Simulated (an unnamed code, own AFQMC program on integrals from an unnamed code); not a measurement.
# CH3N (singlet): AFQMC on the coupled-cluster ladder at twist about N1–C2 = 32.9°, cc-pVDZ

How near does AFQMC come to the top of the ladder for CH3N (singlet)?

Method: cc-pVDZ, frozen cores; program: unnamed code, Gaussian basis, and an in-house AFQMC program on its integrals; all values are calculated.

To be run: PBE (unrestricted); r2SCAN (unrestricted); PBE0 (unrestricted); B3LYP (unrestricted); wB97M-V (unrestricted); B2PLYP (unrestricted); CCSD(T) on RHF; CCSDT(Q) on RHF; Phaseless AFQMC, single-determinant trial on RHF; Free-projection AFQMC, CISD trial on RHF; UHF; CCSD(T) on UHF; CCSDT(Q) on UHF; Phaseless AFQMC, single-determinant trial on UHF; Free-projection AFQMC, CISD trial on UHF.

2 further runs of the same task are left out: 2 that didn't finish.

**1. The geometry**

The geometry derives from a PBE0/def2-TZVP stationary point (not a proven minimum). One half is turned about the bond named; the halves are rigid.

5 atoms, charge 0, spin multiplicity 1.

Atoms are counted from 1 here; the program's logs count them from 0.

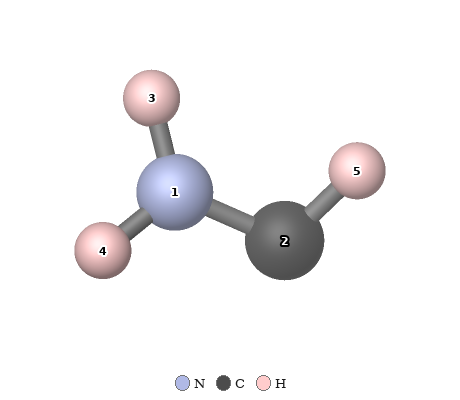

The geometry (nitrogen light blue, carbon dark grey, hydrogen pink); atoms are numbered from 1 in the order of the file.

**2. PBE (unrestricted)**

in.yaml

```yaml
crystal:
  periodic: [false, false, false]
  atoms:
    - {symbol: N, position_ang: [-0.020045, 0.064049, 0.553213]}
    - {symbol: C, position_ang: [-0.020045, -0.152522, -0.730695]}
    - {symbol: H, position_ang: [-0.020045, 0.972519, 1.014177]}
    - {symbol: H, position_ang: [-0.020045, -0.721136, 1.191212]}
    - {symbol: H, position_ang: [0.557500, 0.676038, -1.186000]}
basis:
  gaussian: {orbitals: cc-pVDZ}
magnetization: {spin_polarized: true, initial_magnetization: 0}
hamiltonian: {xc: {name: PBE}}
output: {orbitals: {seedname: orbitals}}
```

Started as:

```bash
$ dft run in.yaml --threads 1 --pin off --events-out ev --progress --plain --max-ram 1382MiB
```

Output:

```text
Functional definition: PBE
  name "PBE"
  cite "Perdew, Burke & Ernzerhof, Phys. Rev. Lett. 77, 3865 (1996) doi:10.1103/PhysRevLett.77.3865"
  parent pbe
  parameter kappa = 0.804
  parameter beta = 0.06672455060314922
  exchange = pbe_x(kappa = kappa, mu = beta*pi^2/3)
  correlation = pbe_c(beta = beta)
552 factors; their error is unknown
mean field evaluation 1: about -2564.9671 eV, gradient 3.2e1 eV
mean field evaluation 2: about -2559.8080 eV, gradient 4.6e1 eV
mean field evaluation 4: about -2569.6411 eV, gradient 3.1e0 eV
mean field evaluation 8: about -2569.6712 eV, gradient 2.9e-2 eV
mean field evaluation 16: about -2569.4824 eV, gradient 1.3e0 eV
mean field -2569.67122898 eV, -94.4336758791 hartree, gradient 2.5e-5 eV, S^2 0.000000; 1 other end points of the search recorded, 0 dependent functions left out
reference -2569.67125053 eV, -94.4336766714 hartree; 8, 8 occupied and 35, 35 virtual orbitals, 552 factors
Total energy: -2569.67125053 eV, -94.4336766714 hartree
```

Wall time 0.45 s (1 thread of Intel Xeon 6975P-C (Granite Rapids), shared host).

From the report: ⟨S²⟩ of the determinant 0.000 (pure singlet: 0.00).

**3. r2SCAN (unrestricted)**

Changes to in.yaml since step 2:

```diff
@@ -11,3 +11,2 @@
 magnetization: {spin_polarized: true, initial_magnetization: 0}
-hamiltonian: {xc: {name: PBE}}
-output: {orbitals: {seedname: orbitals}}
+hamiltonian: {xc: {name: r2SCAN}}
```

The command is unchanged.

Output:

```text
Functional definition: r2SCAN
  name "r2SCAN"
  cite "Furness, Kaplan, Ning, Perdew & Sun, J. Phys. Chem. Lett. 11, 8208 (2020) doi:10.1021/acs.jpclett.0c02405"
  cite "Furness, Kaplan, Ning, Perdew & Sun, J. Phys. Chem. Lett. 11, 9248 (2020) doi:10.1021/acs.jpclett.0c03077"
  parent r2scan
  parameter k0 = 0.174
  parameter k1 = 0.065
  parameter a1 = 4.9479
  exchange = r2scan_x(k0 = k0, k1 = k1, a1 = a1)
  correlation = r2scan_c
552 factors; their error is unknown
mean field evaluation 1: about -2567.6891 eV, gradient 2.9e1 eV
mean field evaluation 2: about -2565.6309 eV, gradient 3.6e1 eV
mean field evaluation 4: about -2571.4207 eV, gradient 1.5e0 eV
mean field evaluation 8: about -2571.4327 eV, gradient 4.1e-2 eV
mean field evaluation 16: about -2571.4124 eV, gradient 1.9e-5 eV
mean field -2571.41244251 eV, -94.4976642963 hartree, gradient 1.2e-5 eV, S^2 0.000000; 1 other end points of the search recorded, 0 dependent functions left out
reference -2571.41244968 eV, -94.4976645597 hartree; 8, 8 occupied and 35, 35 virtual orbitals, 552 factors
Total energy: -2571.41244968 eV, -94.4976645597 hartree
```

It took 1.4 s on 1 thread of Intel Xeon 6975P-C (Granite Rapids), shared host.

From the report: ⟨S²⟩ of the determinant 0.000 (pure singlet: 0.00).

**4. PBE0 (unrestricted)**

Changes to in.yaml since step 3:

```diff
@@ -11,2 +11,3 @@
 magnetization: {spin_polarized: true, initial_magnetization: 0}
-hamiltonian: {xc: {name: r2SCAN}}
+hamiltonian: {xc: {name: PBE0}}
+output: {orbitals: {seedname: orbitals}}
```

Launched as before.

Output:

```text
Functional definition: PBE0
  name "PBE0"
  cite "Adamo & Barone, J. Chem. Phys. 110, 6158 (1999) doi:10.1063/1.478522"
  cite "Perdew, Burke & Ernzerhof, Phys. Rev. Lett. 77, 3865 (1996) doi:10.1103/PhysRevLett.77.3865"
  parent pbe
  parameter a = 0.25
  parameter kappa = 0.804
  parameter beta = 0.06672455060314922
  exchange = (1 - a)*pbe_x(kappa = kappa, mu = beta*pi^2/3) + a*exact_x
  correlation = pbe_c(beta = beta)
397 factors; integrals over basis functions are off by at most 1.3e-3 eV
mean field evaluation 1: about -2567.1322 eV, gradient 2.5e1 eV
mean field evaluation 2: about -2566.8944 eV, gradient 2.6e1 eV
mean field evaluation 4: about -2569.9124 eV, gradient 9.3e-1 eV
mean field evaluation 8: about -2569.9152 eV, gradient 5.3e-3 eV
mean field evaluation 16: about -2569.9152 eV, gradient 2.5e-5 eV
mean field -2569.91517323 eV, -94.4426406652 hartree, gradient 4.1e-6 eV, S^2 0.000000; 1 other end points of the search recorded, 0 dependent functions left out
reference -2569.91518982 eV, -94.4426412747 hartree; 8, 8 occupied and 35, 35 virtual orbitals, 397 factors
Total energy: -2569.91518982 eV, -94.4426412747 hartree
```

It took 0.6 s on 1 thread of Intel Xeon 6975P-C (Granite Rapids), shared host.

From the report: ⟨S²⟩ of the determinant 0.000 (pure singlet: 0.00).

**5. B3LYP (unrestricted)**

Changes to in.yaml since step 4:

```diff
@@ -11,3 +11,2 @@
 magnetization: {spin_polarized: true, initial_magnetization: 0}
-hamiltonian: {xc: {name: PBE0}}
-output: {orbitals: {seedname: orbitals}}
+hamiltonian: {xc: {name: B3LYP}}
```

Same command.

Output:

```text
Functional definition: B3LYP
  name "B3LYP"
  cite "Stephens, Devlin, Chabalowski & Frisch, J. Phys. Chem. 98, 11623 (1994) doi:10.1021/j100096a001"
  cite "Becke, Phys. Rev. A 38, 3098 (1988) doi:10.1103/PhysRevA.38.3098"
  cite "Lee, Yang & Parr, Phys. Rev. B 37, 785 (1988) doi:10.1103/PhysRevB.37.785"
  cite "Vosko, Wilk & Nusair, Can. J. Phys. 58, 1200 (1980) doi:10.1139/p80-159"
  parameter a0 = 0.2
  parameter ax = 0.72
  parameter ac = 0.81
  exchange = (1 - a0 - ax)*slater_x + ax*b88_x + a0*exact_x
  correlation = (1 - ac)*vwn_rpa_c + ac*lyp_c
397 factors; integrals over basis functions are off by at most 1.3e-3 eV
mean field evaluation 1: about -2569.5880 eV, gradient 2.8e1 eV
mean field evaluation 2: about -2568.3680 eV, gradient 3.3e1 eV
mean field evaluation 4: about -2573.0805 eV, gradient 1.2e0 eV
mean field evaluation 8: about -2573.0867 eV, gradient 6.7e-3 eV
mean field evaluation 16: about -2573.0867 eV, gradient 2.8e-5 eV
mean field -2573.08668051 eV, -94.5591914078 hartree, gradient 2.8e-5 eV, S^2 0.000000; 1 other end points of the search recorded, 0 dependent functions left out
reference -2573.08683869 eV, -94.5591972210 hartree; 8, 8 occupied and 35, 35 virtual orbitals, 397 factors
Total energy: -2573.08683869 eV, -94.5591972210 hartree
```

Run time: 0.51 s. Hardware: 1 thread of Intel Xeon 6975P-C (Granite Rapids), shared host.

From the report: ⟨S²⟩ of the determinant 0.000 (pure singlet: 0.00).

**6. wB97M-V (unrestricted)**

Changes to in.yaml since step 5:

```diff
@@ -11,2 +11,3 @@
 magnetization: {spin_polarized: true, initial_magnetization: 0}
-hamiltonian: {xc: {name: B3LYP}}
+hamiltonian: {xc: {name: wB97M-V}}
+output: {orbitals: {seedname: orbitals}}
```

Same command.

Output:

```text
Functional definition: wB97M-V
  name "wB97M-V"
  cite "Mardirossian & Head-Gordon, J. Chem. Phys. 144, 214110 (2016) doi:10.1063/1.4952647"
  cite "Becke, J. Chem. Phys. 107, 8554 (1997) doi:10.1063/1.475007"
  cite "Vydrov & Van Voorhis, J. Chem. Phys. 133, 244103 (2010) doi:10.1063/1.3521275"
  # Of w^i u^j: cxij and so on, Table III.
  parameter omega = 0.3/bohr
  parameter cx = 0.15
  parameter cx01 = 1.007
  parameter cx10 = 0.259
  parameter css00 = 0.443
  parameter css04 = -1.437
  parameter css10 = -4.535
  parameter css20 = -3.390
  parameter css43 = 4.278
  parameter cos00 = 1.000
  parameter cos10 = 1.358
  parameter cos20 = 2.924
  parameter cos21 = -8.812
  parameter cos60 = -1.390
  parameter cos61 = 9.142
  parameter b = 6.0
  parameter c = 0.01
  gx(w, u) = 1 - cx + cx01*u + cx10*w
  gss(w, u) = css00 + css04*u^4 + css10*w + css20*w^2 + css43*w^4*u^3
  gos(w, u) = cos00 + cos10*w + (cos20 + cos21*u)*w^2 + (cos60 + cos61*u)*w^6
  exchange = spin_sum(e_x_unif_sr(omega)*gx(b97_w, b97_u_x)) + cx*exact_x_sr(omega) + exact_x_lr(omega)
  correlation = spin_sum(e_c_pw_mod_same_spin*gss(b97_w, b97_u_same))
      + integral(e_c_pw_mod_opposite_spin*gos(b97_w_opposite, b97_u_opposite)) + vv10(b, c)
397 factors; integrals over basis functions are off by at most 1.3e-3 eV
129 factors; integrals over basis functions are off by at most 1.1e-5 eV
mean field evaluation 1: about -2570.1875 eV, gradient 1.9e1 eV
mean field evaluation 2: about -2571.0919 eV, gradient 1.4e1 eV
mean field evaluation 4: about -2571.8408 eV, gradient 7.4e-1 eV
mean field evaluation 8: about -2571.8426 eV, gradient 1.6e-2 eV
mean field evaluation 16: about -2570.6764 eV, gradient 5.1e0 eV
mean field -2571.84260322 eV, -94.5134724107 hartree, gradient 7.5e-5 eV, S^2 0.000000; 1 other end points of the search recorded, 0 dependent functions left out
reference -2571.84262975 eV, -94.5134733859 hartree; 8, 8 occupied and 35, 35 virtual orbitals, 397 factors
Total energy: -2571.84262975 eV, -94.5134733859 hartree
```

Wall time 1.5 s (1 thread of Intel Xeon 6975P-C (Granite Rapids), shared host).

From the report: ⟨S²⟩ of the determinant 0.000 (pure singlet: 0.00).

**7. B2PLYP (unrestricted)**

Changes to in.yaml since step 6:

```diff
@@ -11,3 +11,3 @@
 magnetization: {spin_polarized: true, initial_magnetization: 0}
-hamiltonian: {xc: {name: wB97M-V}}
-output: {orbitals: {seedname: orbitals}}
+hamiltonian: {xc: {name: B2PLYP}}
+correlation: {electrons: outside_noble_gas}
```

Same command.

Output:

```text
Functional definition: B2PLYP
  name "B2PLYP"
  cite "Grimme, J. Chem. Phys. 124, 034108 (2006) doi:10.1063/1.2148954"
  cite "Becke, Phys. Rev. A 38, 3098 (1988) doi:10.1103/PhysRevA.38.3098"
  cite "Lee, Yang & Parr, Phys. Rev. B 37, 785 (1988) doi:10.1103/PhysRevB.37.785"
  parameter a = 0.53
  parameter c = 0.27
  exchange = (1 - a)*b88_x + a*exact_x
  correlation = (1 - c)*lyp_c + c*(mp2_os + mp2_ss)
397 factors; integrals over basis functions are off by at most 1.3e-3 eV
mean field evaluation 1: about -2565.8272 eV, gradient 2.0e1 eV
mean field evaluation 2: about -2565.8264 eV, gradient 2.0e1 eV
mean field evaluation 4: about -2567.6048 eV, gradient 2.0e0 eV
mean field evaluation 8: about -2567.6225 eV, gradient 2.1e-2 eV
mean field evaluation 16: about -2567.6225 eV, gradient 7.9e-6 eV
mean field -2567.62249785 eV, -94.3583863988 hartree, gradient 1.4e-6 eV, S^2 0.000000; 2 other end points of the search recorded, 0 dependent functions left out
2 core orbitals not correlated: weight in the atoms' cores, before any rotation towards them, 1.000 or more for the frozen orbitals, at most 0.000 for the correlated occupied ones
reference -2567.62260000 eV, -94.3583901529 hartree; 6, 6 occupied and 35, 35 virtual orbitals, 397 factors
second order -9.72992334 eV of doubles, -0.00000000 eV of singles
Total energy: -2570.24967930 eV, -94.4549335365 hartree
```

Run time: 0.9 s. Hardware: 1 thread of Intel Xeon 6975P-C (Granite Rapids), shared host.

From the report: ⟨S²⟩ of the determinant 0.000 (pure singlet: 0.00).

**8. CCSD(T) on RHF**

Changes to in.yaml since step 7:

```diff
@@ -10,4 +10,3 @@
   gaussian: {orbitals: cc-pVDZ}
-magnetization: {spin_polarized: true, initial_magnetization: 0}
-hamiltonian: {xc: {name: B2PLYP}}
-correlation: {electrons: outside_noble_gas}
+magnetization: {spin_polarized: false}
+correlation: {method: ccsd_t, electrons: outside_noble_gas, hamiltonian_folder: ham}
```

Launched as before.

Output:

```text
Functional definition: HF
  name "HF"
  cite "Fock, Z. Phys. 61, 126 (1930) doi:10.1007/BF01340294"
  parent pbe
  exchange = exact_x
  correlation = 0
397 factors; integrals over basis functions are off by at most 1.3e-3 eV
mean field evaluation 1: about -2555.9604 eV, gradient 2.0e1 eV
mean field evaluation 2: about -2555.9609 eV, gradient 2.0e1 eV
mean field evaluation 4: about -2557.0489 eV, gradient 2.3e0 eV
mean field evaluation 8: about -2557.0696 eV, gradient 1.5e-2 eV
mean field evaluation 16: about -2557.0483 eV, gradient 2.3e0 eV
mean field -2557.06954392 eV, -93.9705724949 hartree, gradient 2.4e-6 eV, S^2 0.000000; 0 other end points of the search recorded, 0 dependent functions left out; unrestricted orbitals would lower it
2 core orbitals not correlated: weight in the atoms' cores, before any rotation towards them, 1.000 or more for the frozen orbitals, at most 0.000 for the correlated occupied ones
reference -2557.06954392 eV, -93.9705724949 hartree; 6, 6 occupied and 35, 35 virtual orbitals, 397 factors
second order -7.87753067 eV of doubles, -0.00000000 eV of singles
cycle   1  -8.31235470 eV  change   -4.3e-1 eV  update   7.3e-2
cycle   2  -8.57932420 eV  change   -2.7e-1 eV  update   2.6e-2
cycle   3  -8.64802943 eV  change   -6.9e-2 eV  update   1.5e-2
cycle   4  -8.64051568 eV  change    7.5e-3 eV  update   5.6e-3
cycle   5  -8.64111674 eV  change   -6.0e-4 eV  update   2.3e-3
cycle   6  -8.64069989 eV  change    4.2e-4 eV  update   1.1e-3
cycle   7  -8.64071148 eV  change   -1.2e-5 eV  update   5.7e-4
cycle   8  -8.64087455 eV  change   -1.6e-4 eV  update   2.2e-4
cycle   9  -8.64086804 eV  change    6.5e-6 eV  update   9.0e-5
cycle  10  -8.64087743 eV  change   -9.4e-6 eV  update   3.5e-5
cycle  11  -8.64088292 eV  change   -5.5e-6 eV  update   1.4e-5
perturbative correction -0.25939063 eV, -0.0095324300 hartree
Total energy: -2565.96981747 eV, -94.2976515151 hartree
```

Run time: 0.27 s. Hardware: 1 thread of Intel Xeon 6975P-C (Granite Rapids), shared host.

From the report: correlation -8.9003 eV; T1 0.020; largest double amplitude 0.07.

This run also writes the integrals to the folder ham.

**9. CCSDT(Q) on RHF**

Changes to in.yaml since step 8:

```diff
@@ -11,2 +11,2 @@
 magnetization: {spin_polarized: false}
-correlation: {method: ccsd_t, electrons: outside_noble_gas, hamiltonian_folder: ham}
+correlation: {method: ccsdt_q, electrons: outside_noble_gas}
```

Same command.

Output:

```text
Functional definition: HF
  name "HF"
  cite "Fock, Z. Phys. 61, 126 (1930) doi:10.1007/BF01340294"
  parent pbe
  exchange = exact_x
  correlation = 0
820 factors; integrals over basis functions are off by at most 2.1e-7 eV
mean field evaluation 1: about -2555.9604 eV, gradient 2.0e1 eV
mean field evaluation 2: about -2555.9609 eV, gradient 2.0e1 eV
mean field evaluation 4: about -2557.0489 eV, gradient 2.3e0 eV
mean field evaluation 8: about -2557.0696 eV, gradient 1.5e-2 eV
mean field evaluation 16: about -2557.0483 eV, gradient 2.3e0 eV
mean field -2557.06956795 eV, -93.9705733781 hartree, gradient 2.4e-6 eV, S^2 0.000000; 0 other end points of the search recorded, 0 dependent functions left out; unrestricted orbitals would lower it
2 core orbitals not correlated: weight in the atoms' cores, before any rotation towards them, 1.000 or more for the frozen orbitals, at most 0.000 for the correlated occupied ones
reference -2557.06956795 eV, -93.9705733781 hartree; 6, 6 occupied and 35, 35 virtual orbitals, 820 factors
second order -7.87755845 eV of doubles, -0.00000000 eV of singles
cycle   1  -8.31234709 eV  change   -4.3e-1 eV  update   8.3e-2
cycle   2  -8.72290636 eV  change   -4.1e-1 eV  update   3.7e-2
cycle   3  -8.95358306 eV  change   -2.3e-1 eV  update   2.3e-2
cycle   4  -8.91323764 eV  change    4.0e-2 eV  update   8.5e-3
cycle   5  -8.91595744 eV  change   -2.7e-3 eV  update   4.5e-3
cycle   6  -8.92085668 eV  change   -4.9e-3 eV  update   1.7e-3
cycle   7  -8.92026091 eV  change    6.0e-4 eV  update   9.2e-4
cycle   8  -8.91935933 eV  change    9.0e-4 eV  update   4.5e-4
cycle   9  -8.91972201 eV  change   -3.6e-4 eV  update   1.9e-4
cycle  10  -8.91964949 eV  change    7.3e-5 eV  update   8.3e-5
cycle  11  -8.91972335 eV  change   -7.4e-5 eV  update   4.5e-5
cycle  12  -8.91972872 eV  change   -5.4e-6 eV  update   2.3e-5
cycle  13  -8.91972584 eV  change    2.9e-6 eV  update   1.3e-5
cycle  14  -8.91973274 eV  change   -6.9e-6 eV  update   5.6e-6
cycle  15  -8.91973385 eV  change   -1.1e-6 eV  update   2.8e-6
cycle  16  -8.91973242 eV  change    1.4e-6 eV  update   1.4e-6
cycle  17  -8.91973208 eV  change    3.4e-7 eV  update   6.0e-7
perturbative correction -0.01954006 eV, -0.0007180840 hartree
Total energy: -2566.00884009 eV, -94.2990855701 hartree
```

Wall time 9.5 s (1 thread of Intel Xeon 6975P-C (Granite Rapids), shared host); peak memory 0.31 GiB.

From the report: correlation -8.9393 eV; T1 0.020; largest double amplitude 0.09.

**10. Phaseless AFQMC, single-determinant trial on RHF**

It reads the integrals that the CCSD(T) run on this determinant wrote.

Started as:

```bash
$ afqmc ham --method phaseless --trial hf --walkers 120 --populations 1 --least-time 40 --time-step 0.005 --steps-per-block 20 --equilibration-blocks 112 --max-blocks 600 --target-error 0.00126 --factor-cut 1e-05 --seed 2611 --taylor-order 6
```

Output:

```text
orbitals 41  electrons 6 6  factors 331 of 397
reference energy -93.97057249 Eh
CCSD correlation -0.31754606 Eh in 13 cycles, weight of the determinant in the CISD state 0.8812
energy of the start -93.970573 Eh
 block  time / (1/Eh)  mean weight  energy / Eh
     1     0.100  1.0010  -94.059144
     2     0.200  1.0016  -94.123233
     3     0.300  1.0045  -94.152183
     4     0.400  1.0044  -94.180962
     5     0.500  1.0006  -94.202567
     6     0.600  1.0030  -94.223927
     7     0.700  1.0017  -94.238517
     8     0.800  1.0027  -94.263457
     9     0.900  0.9997  -94.251264
    10     1.000  1.0005  -94.253978
    18     1.800  1.0001  -94.298384
    35     3.500  1.0025  -94.273937
    52     5.200  1.0003  -94.296217
    69     6.900  0.9972  -94.280478
    86     8.600  1.0025  -94.343168
   103    10.300  1.0015  -94.318352
   120    12.000  0.9966  -94.337155
   137    13.700  0.9998  -94.278643
   154    15.400  0.9982  -94.262700
   171    17.100  0.9970  -94.289648
   188    18.800  0.9993  -94.309968
   205    20.500  1.0001  -94.295460
   222    22.200  1.0007  -94.285048
   239    23.900  0.9999  -94.276062
   256    25.600  0.9990  -94.280997
   273    27.300  0.9994  -94.302614
   290    29.000  1.0025  -94.314658
   307    30.700  0.9988  -94.289490
   324    32.400  1.0021  -94.275389
   341    34.100  0.9996  -94.369211
   358    35.800  0.9990  -94.292101
   375    37.500  1.0014  -94.297040
   392    39.200  0.9977  -94.246341
   409    40.900  1.0021  -94.269810
   426    42.600  1.0004  -94.288874
   443    44.300  0.9998  -94.351801
   460    46.000  0.9984  -94.314812
   477    47.700  1.0020  -94.369341
   494    49.400  0.9996  -94.287986
   511    51.100  1.0017  -94.301688
   528    52.800  0.9999  -94.277358
   545    54.500  1.0040  -94.314599
   562    56.200  0.9998  -94.302244
   579    57.900  1.0018  -94.301481
   596    59.600  0.9986  -94.291451
   613    61.300  1.0001  -94.276539
   630    63.000  0.9995  -94.275508
   647    64.700  0.9995  -94.263836
   664    66.400  1.0008  -94.279915
   681    68.100  1.0000  -94.290079
   698    69.800  0.9999  -94.306001
blocks merged  error / Eh  count
     1  0.001089  600
     2  0.001446  300
     4  0.001888  150
     8  0.002423  75
    16  0.002197  37
    32  0.002166  18
    64  0.002521  9
energy -94.298263 +/- 0.002197 Eh
```

Energy -2565.9865 ± 0.0598 eV. Caveats: constraint bias not in the error; error above the target.

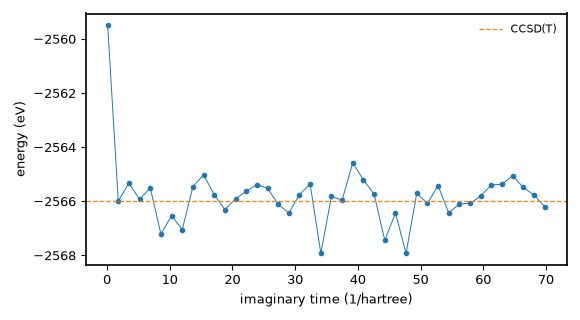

Block energies along the walk.

**11. Free-projection AFQMC, CISD trial on RHF**

It reads the integrals that the CCSD(T) run on this determinant wrote.

Started as:

```bash
$ afqmc ham --method free --trial cisd --walkers 60 --time-step 0.03 --max-blocks 80 --target-error 0.00042 --factor-cut 1e-05 --seed 2889 --times 0,0.21,0.42,0.81,1.2,1.8,2.4,3 --taylor-order 8
```

Output:

```text
orbitals 41  electrons 6 6  factors 331 of 397
reference energy -93.97057249 Eh
CCSD correlation -0.31754606 Eh in 13 cycles, weight of the determinant in the CISD state 0.8812
repeat  energy at the last time / Eh  error
    10  -94.300132  0.002357
    20  -94.298864  0.001751
    30  -94.299220  0.001527
    40  -94.299431  0.001255
    50  -94.299072  0.001125
    60  -94.299515  0.000987
    70  -94.299584  0.000927
    80  -94.299901  0.000982
time / (1/Eh)  energy / Eh  error  mean overlap
  0.00  -94.287898  0.000602  1.1334
  0.21  -94.293716  0.000498  1.1391
  0.42  -94.295864  0.000427  1.1446
  0.81  -94.297359  0.000452  1.1482
  1.20  -94.298610  0.000538  1.1448
  1.80  -94.298369  0.000609  1.1687
  2.40  -94.298503  0.000749  1.1916
  3.00  -94.299901  0.000982  1.2065
energy -94.299901 +/- 0.000982 Eh
```

Energy -2566.0310 ± 0.0267 eV. Caveats: remainder of the start not in the error; error above the target.

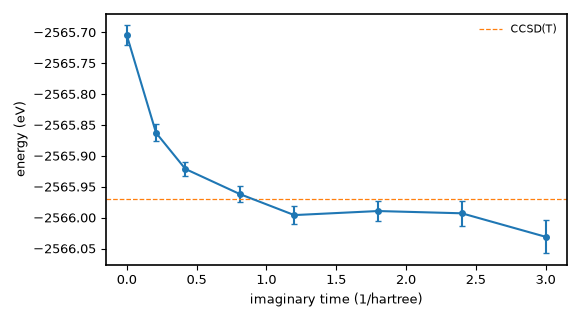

Energy against projection time, with error bars.

[end of part 1 of 2]
